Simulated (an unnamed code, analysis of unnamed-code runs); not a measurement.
# V_H (site 1) in BeH2 (Ibam): charge-transition levels and formation energies

Aim: at which Fermi levels does V_H (site 1) in BeH2 (Ibam) change its charge? The model is a cell of 72 host atoms with 1 H taken out.

Main program and level: unnamed code; place-levels on PBEsol runs: charge-transition levels and formation energies with image-charge correction and potential alignment at the atomic sites.

## Step 1: The starting structure

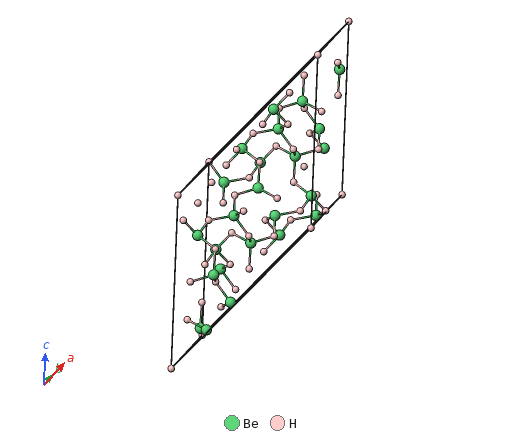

Start, viewed slightly off an axis; beryllium green, hydrogen pink. Bonds to atoms that aren't drawn are left out. Some periodic images of atoms are drawn too.

The cell holds 71 atoms: 24 Be and 47 H. Cell: a = 11.555 Å, b = 8.530 Å, c = 9.625 Å, α = 78.8°, β = 46.4°, γ = 54.8°. It derives from BeH2 (space group Ibam). Nearest the centre at fractional (0.751, 0.403, 0.338): Be12 at 1.43 Å, Be4 at 1.44 Å, H32 at 2.13 Å, H39 at 2.32 Å, H52 at 2.33 Å, H48 at 2.38 Å, H68 at 2.41 Å, H60 at 2.48 Å.

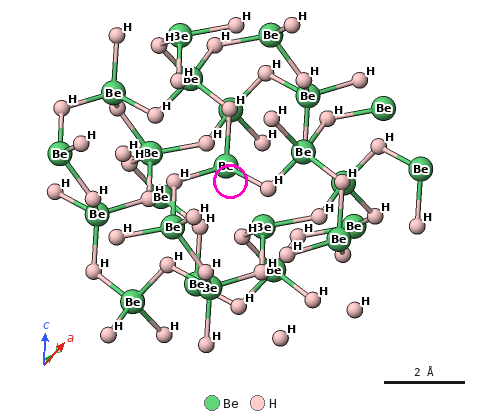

The atoms within 5 Å of the centre. A ring marks the centre wherever it is empty. Bonds to atoms that aren't drawn are left out.

Known beforehand: the electronic dielectric constant, (3.63, 3.74, 3.59), and the static one, (4.37, 5.16, 5.26), from a response run on this crystal (DFPT, PBEsol) at that run's own cell.

The cell's shortest repeat is 8.0 Å.

## Step 2: Charge states

Levels follow from differences of total energies between charge states, each relaxed by itself.

Each atom starts 0.03 Å or so off its site in a random direction. Forces are taken at the zone centre alone. The cell holds 1 electron fewer than the neutral one, with a uniform background that keeps it neutral on the whole.

The sampling was tested on the host first: at the k-points planned (1x1x1 Gamma-centred) its energy lies 0.016 eV an atom from the dense-mesh value, under the bound of 0.02 eV set for this test; that bounds the host's error, not the defect's.

One state's input; the others differ in charge, spin, start and seed, and in occupations where the table says so.

Input file qp1.relax_smeared/input.yaml:

```yaml
crystal:
  lattice:
    - [0.0, 8.75735955, 7.53777216]
    - [3.99332615, 0.0, 7.53777216]
    - [3.99332615, 8.75735955, 0.0]
  atoms:
    - { symbol: Be, position: [0.125, 0.625, 0.375] }
    - { symbol: Be, position: [0.375, 0.875, 0.625] }
    - { symbol: Be, position: [0.625, 0.125, 0.875] }
[... 1 atom line left out ...]
    - { symbol: Be, position: [0.125, 0.625, 0.875] }
[... 2 atom lines left out ...]
    - { symbol: Be, position: [0.875, 0.375, 0.625] }
[... 4 atom lines left out ...]
    - { symbol: Be, position: [0.14340939, 0.35659061, 0.02468412] }
    - { symbol: Be, position: [0.39340939, 0.60659061, 0.27468412] }
[... 5 atom lines left out ...]
    - { symbol: Be, position: [0.85659061, 0.64340939, 0.97531588] }
[... 3 atom lines left out ...]
    - { symbol: Be, position: [0.97531588, 0.52468412, 0.35659061] }
[... 8 atom lines left out ...]
    - { symbol: H, position: [0.24854513, 0.59745951, 0.66190418] }
[... 2 atom lines left out ...]
    - { symbol: H, position: [0.99854513, 0.34745951, 0.41190418] }
    - { symbol: H, position: [0.09745951, 0.74854513, 0.99209117] }
[... 2 atom lines left out ...]
    - { symbol: H, position: [0.84745951, 0.49854513, 0.74209117] }
[... 4 atom lines left out ...]
    - { symbol: H, position: [0.21069034, 0.28930966, 0.46958051] }
[... 1 atom line left out ...]
    - { symbol: H, position: [0.71069034, 0.78930966, 0.96958051] }
[... 1 atom line left out ...]
    - { symbol: H, position: [0.03041949, 0.46958051, 0.78930966] }
[... 3 atom lines left out ...]
    - { symbol: H, position: [0.03930966, 0.96069034, 0.78041949] }
[... 2 atom lines left out ...]
    - { symbol: H, position: [0.78930966, 0.71069034, 0.53041949] }
[... 2 atom lines left out ...]
    - { symbol: H, position: [0.65254049, 0.00145487, 0.75790883] }
[... 1 atom line left out ...]
    - { symbol: H, position: [0.00145487, 0.65254049, 0.58809582] }
[... 7 atom lines left out ...]
    - { symbol: H, position: [0.08809582, 0.25790883, 0.00145487] }
[... 1 atom line left out ...]
    - { symbol: H, position: [0.58809582, 0.75790883, 0.50145487] }
    - { symbol: H, position: [0.83809582, 0.00790883, 0.75145487] }
  supercell: [1, 1, 1]
  defects: [{ vacancy: 63 }]
total_charge: 1
basis:
  ecutwfc: 420
  xc_grid: 2
hamiltonian:
  xc: pbesol
kpoints:
  mp_grid: { grid: [1, 1, 1] }
scf:
  occupations: { method: fermi_dirac, width: 0.01 }
  max_iter: 60
output:
  forces: true
  charged_corrections: { epsilon: [3.63, 3.74, 3.59], static_epsilon: [4.37, 5.16, 5.26] }
relax:
  f_tol: 0.01
  max_steps: 80
  random_displacement: { amplitude: 0.03, seed: 7 }
checkpoint:
  write: "../qp1.relax_smeared.run"
  compress: false
  write_wavefunctions: true
  write_every: 100000
```

Run with:

```bash
$ dft run input.yaml --threads 4 --pin off --max-ram 7536MiB --backend cpu --events-out ev --progress --plain --runs-dir out
```

The run of this state that the levels use, under PBEsol:

Input file qp1.point/input.yaml:

```yaml
crystal:
  checkpoint: "../qp1.relax_smeared.run"
  host: checkpoint
total_charge: 1
basis:
  ecutwfc: 420
  xc_grid: 2
hamiltonian:
  xc: pbesol
kpoints:
  mp_grid: { grid: [1, 1, 1] }
scf:
  occupations: { method: fermi_dirac, width: 0.01 }
  max_iter: 60
output:
  forces: true
  eigenvalues: true
  charged_corrections:
    epsilon: [3.63, 3.74, 3.59]
    static_epsilon: [4.37, 5.16, 5.26]
    defect_position: [0.751455, 0.40254, 0.338096]
  eigenstates: { localisation: true }
  populations: true
  band_densities: [{ bands: [v1, v1] }, { bands: [c1, c1] }]
  write_density: true
  write_potential: true
  volumetric_format: npy
  elf: true
checkpoint:
  read: "../qp1.relax_smeared.run"
  write: "../qp1.point.run"
  compress: false
  write_wavefunctions: false
  write_every: 100000
```

Relaxations under PBEsol at the zone centre alone; times on 4 threads of AMD EPYC 9R45, shared host:

```
charge  moment (μB)  occupations    outcome  steps  largest displacement against the far atoms (Å)   time
    +1            0  fermi-dirac  converged     12                                            0.94   11 s
     0            1  fermi-dirac  converged      5                                            0.28  8.8 s
```

Single points under PBEsol at the zone centre alone; times on 4 threads of AMD EPYC 9R45, shared host:

| charge | moment (μB) | occupations | outcome | time |
| --- | --- | --- | --- | --- |
| +1 | 0 | fermi-dirac | converged | 1 s |
| 0 | 1 | fermi-dirac | converged | 4.8 s |

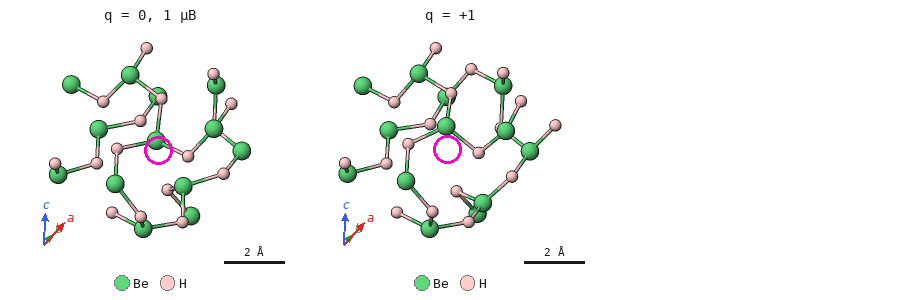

The structures near the centre after relaxation with PBEsol, by charge. A ring marks the centre wherever it is empty.

Distances (Å) from the ideal centre to the nearest atoms after relaxation with PBEsol:

| charge | moment (μB) | 1. | 2. | 3. | 4. | 5. | 6. |
| --- | --- | --- | --- | --- | --- | --- | --- |
| 0 | 1 | Be 1.45 | Be 1.49 | H 2.09 | H 2.12 | H 2.33 | H 2.34 |
| +1 | 0 | H 2.20 | H 2.23 | Be 2.26 | Be 2.33 | H 2.34 | H 2.38 |

## Step 3: place-levels, PBEsol

A charged cell interacts with its images and the background, and its potential has another zero than the host's. place-levels removes the first by a point-charge model, screened by the static dielectric constant since the ions have relaxed around the charge, and the second by comparing potentials at atoms far from the defect.

The host is a run of the defect-free crystal in the same cutoffs, grids and k-points, so that basis and sampling errors cancel in part in the differences. Its band edges come from a run of the primitive cell that searches the zone for them. Chemical potentials are energies per atom of H (H2 molecule), run with the same functional and cutoff.

Input file levels.point.yaml:

```yaml
host:
  run: host.point.run
  levels_from: { run: edges.point.run }
states: [qp1.point.run, q0_M1.point.run]
geometry_from:
  qp1.point.run: qp1.relax_smeared.run
  q0_M1.point.run: q0_M1.relax_smeared.run
  host.point.run: host.relax.run
chemical_potentials:
  H:
    energy: -15.609288
    dataset: "<sha256 of the dataset>"
epsilon: [3.63, 3.74, 3.59]
static_epsilon: [4.37, 5.16, 5.26]
vertical:
  - { from: qp1.point.run, to: qp1.point_neutral.run }
```

Run with:

```bash
$ dft place-levels levels.point.yaml -- --threads 4 --pin off --max-ram 7536MiB
```

Numbers of over 12 decimals in the logs are rounded to 6 here.

The log of the run:

```text
[... repeated set-up lines and file paths are left out, and long positions are rounded to six places ...]
(+1/0) 3.346 eV above the valence edge, 1.633 eV under the conduction edge
formation energy of charge +1: -1.559 eV with the Fermi level at the valence edge
formation energy of charge 0: +1.787 eV with the Fermi level at the valence edge
vertical +1 to 0: no energy, since no alignment is typed
  the change from vertical[0].from (qp1.point.run) to vertical[0].to (qp1.point_neutral.run): by its potential at epsilon [3.63, 3.74, 3.59] it stands at 0.871 0.361 0.301, with an rms radius of about 2.9 Å (1.5 2.0 1.6 Å across the planes of the cell's [...]
  edges by pbesol of host.levels_from (edges.point.run), its mesh sampled to repeats of 31.95 Å (the valence edge +0.007 eV and the conduction edge -0.013 eV from those of the host's own run), gap 4.979 eV; the host is sampled to repeats of 7.99 Å
  the defect's cells are sampled to repeats of 7.99 Å, like sampling
  charge +1: -2905.9767 eV with its correction of +0.224 eV, at epsilon [4.37, 5.16, 5.26], aligned at sites: -0.2956 eV, mean over 9 atomic sites at or beyond 3.99 Å from the defect at [0.7515, 0.4025, 0.3381], with +0.000000 for the charge's moments and [...]
  charge 0: +0.000 eV for its dipole among its images, +0.008 omitted
  of states[0] (qp1.point.run): it parts from the run at its places by a charge that spreads by about 2 Å along one vector (1.1 Å or more is wide), by its potential at epsilon [3.63, 3.74, 3.59], taken for that of held ions (one typed too small widens it), [...]
  of states[1] (q0_M1.point.run): its only k-point is the zone centre, where a defect's energies can be off by tenths of an eV or more: see "From the zone centre to a mesh" in the quickstart; [...]
  of vertical[0].from (qp1.point.run): its only k-point is the zone centre, where a defect's energies can be off by tenths of an eV or more: see "From the zone centre to a mesh" in the quickstart; [...]
  vertical[0].to (qp1.point_neutral.run): levels filled in part (TS 0.002 eV): its energy is of no whole electron's
  of vertical[0].to (qp1.point_neutral.run): its only k-point is the zone centre, where a defect's energies can be off by tenths of an eV or more: see "From the zone centre to a mesh" in the quickstart; [...]
```

The job ended after 0.2 s (4 threads of AMD EPYC 9R45, shared host).

Levels between the charges placed, in eV above the valence top:

```
        gap (eV)  (+1/0)
PBEsol      4.98    3.35
```

Corrections by state:

| charge | moment (μB) | image terms and alignment (eV) | band filling (eV) | ε used | over the lowest of its charge, as the program ranks them, band filling apart (eV) |
| --- | --- | --- | --- | --- | --- |
| +1 | 0.0 | 0.224 | - | principal values (4.37, 5.16, 5.26) | 0.000 |
| 0 | 1.0 | 0.000 | - | - | 0.000 |

The charged structures listed were also run neutral, and place-levels reads from each pair, by the potential or the spins, how wide the charge is by which they differ; that can be the carrier of either run.

| charge | rms radius (Å) | spread where it is widest against the cell (Å) | wide from (Å) | reading |
| --- | --- | --- | --- | --- |
| +1 | 2.9 | 1.96 | 1.13 | wide |

The neutral runs of these pairs need not share the spin of the lowest neutral state, and very wide values only mean spread over the cell.

From the program's caveats on the states, each cut to its opening words:

- charge +1: it parts from the run at its places by a charge that spreads by about 2 Å along one vector (1.1 Å or more is wide), by its potential at epsilon [3.63, 3.74, [...]
- charge +1, 0 (1 μB): its only k-point is the zone centre, where a defect's energies can be off by tenths of an eV or more
- charge +1: its alignment with the host at atomic sites is doubtful: the mean over the far sites moves by +0.3455 eV from their farther parts to their nearer, more than [...]
- charge +1: its alignment with the host at atomic sites is doubtful: the bonds of the host's hydrogens, which are not read, differ in the charged cell from the host's by [...]
- charge +1: the far atoms show a dipole or second moment of the defect's charge, for which the correction takes or leaves out 0.281 eV: further moments aren't read, and [...]
- charge +1: its displacements don't fall off away from the defect: farther atoms stand 0.066 Å off the host's places
- charge 0 (1 μB): its displacements don't fall off away from the defect: farther atoms stand 0.02 Å off the host's places

The host's formation energy from the elements is -0.062 eV per atom; it sets how far the chemical potentials can move.

Limit set by the element alone; other compounds of these elements are not counted. Chemical potentials from the elements' reference states: Be 0.00 eV, H -0.09 eV. Formation energies (Be-rich), with the Fermi level at the valence top and at the conduction bottom (gap 4.98 eV):

```
charge  at valence top (eV)  at conduction bottom (eV)  correction included (eV)
    +1                -1.65                       3.33                      0.22
     0                 1.69                       1.69                      0.00
```

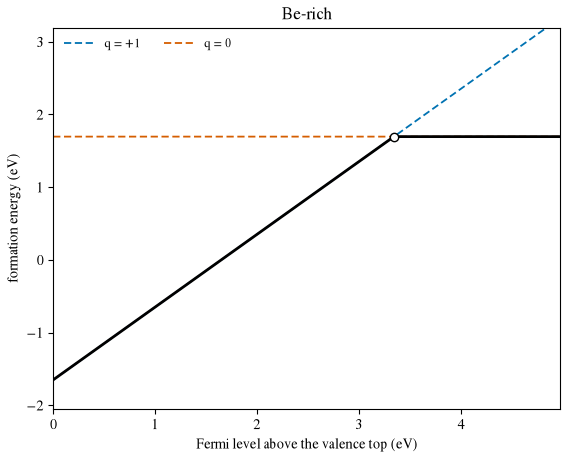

Formation energy against Fermi level; the thick line follows the lowest charge state and circles mark the transition levels.

Limit set by the element alone; other compounds of these elements are not counted. Chemical potentials from the elements' reference states: H 0.00 eV, Be -0.18 eV. Formation energy by charge state (H-rich; gap 4.98 eV):

```csv
charge,at valence top (eV),at conduction bottom (eV),correction included (eV)
+1,-1.56,3.42,0.22
0,1.79,1.79,0.00
```

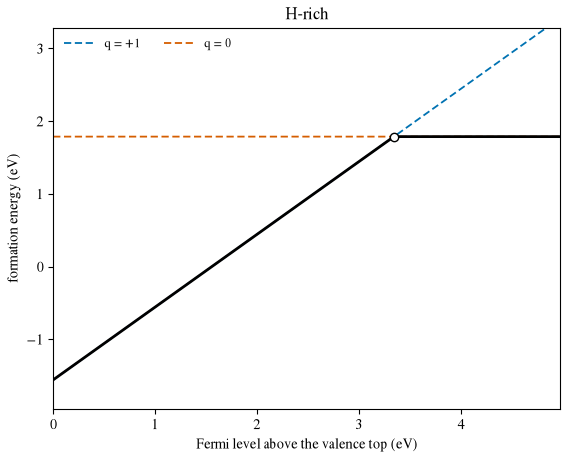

Formation energy against Fermi level; the thick line follows the lowest charge state and circles mark the transition levels.

Charge transition levels, in eV, zero at the valence-band top of the host:

|  | conduction bottom | valence top |
| --- | --- | --- |
| V_H1 | 4.98 | 0.00 |

```csv
,level,energy (eV)
V_H1,(+1/0),3.35
```

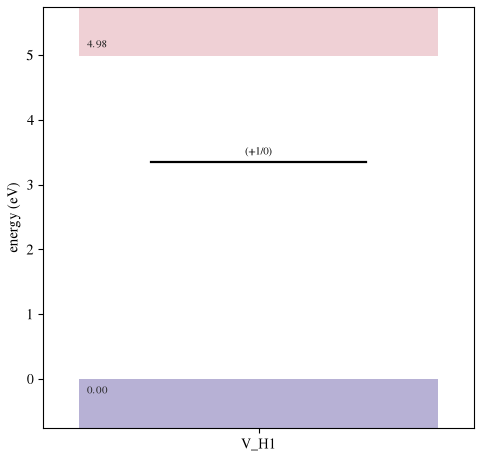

Charge transition levels. Shaded: valence and conduction bands.

## Step 4: What came out

```json
{"gap of the host": "4.98 eV (PBEsol)", "level (plus 1/0)": "3.35 eV above the valence top", "lowest of the charges placed, just above the valence top (0.02 eV)": "+1", "lowest of the charges placed, just below the conduction bottom (0.02 eV)": "0", "lowest formation energy at mid-gap of the charges run, Be-rich": "0.84 eV", "lowest formation energy at mid-gap of the charges run, H-rich": "0.93 eV"}
```

In words: Of the charges placed (0 and +1), the lowest changes at 3.35 eV (+1/0) above the valence top, in a gap of 4.98 eV. Charges above +1 and below 0 were not placed, so these runs say nothing of levels that involve them. States placed: +1 at 0 μB; 0 at 1 μB. Other spin states or structures, where not listed, weren't placed. The program doubts the alignment of potentials for at least one state, a sign that the cell is small. Keep in mind: sampling at the zone centre alone can move energies of charged and open-shell states by tenths of an eV or more in cells of this size; the images are only 8.0 Å apart; PBEsol makes the gap too small and tends to spread out bound carriers.

[Logs are printed without paths, hosts, clocks, repeated set-up lines and the standing remarks that a program may print on its own settings, such as how far it seeks lower states.]

[Hosts, paths, dates, database ids (printed as entryN), source tags and the programs' standing remarks are cut or masked in the printed files.]

[Where a table of states has a column of steps, it counts the stored structures, which are thinned; the runs took as many ionic steps or more.]

[A defect's name tells the site on which it was built; relaxed atoms can leave that site.]

[For some hosts the program warned that the k-mesh of the response run may be too coarse for force constants and the static dielectric constant; such warnings are not shown here.]
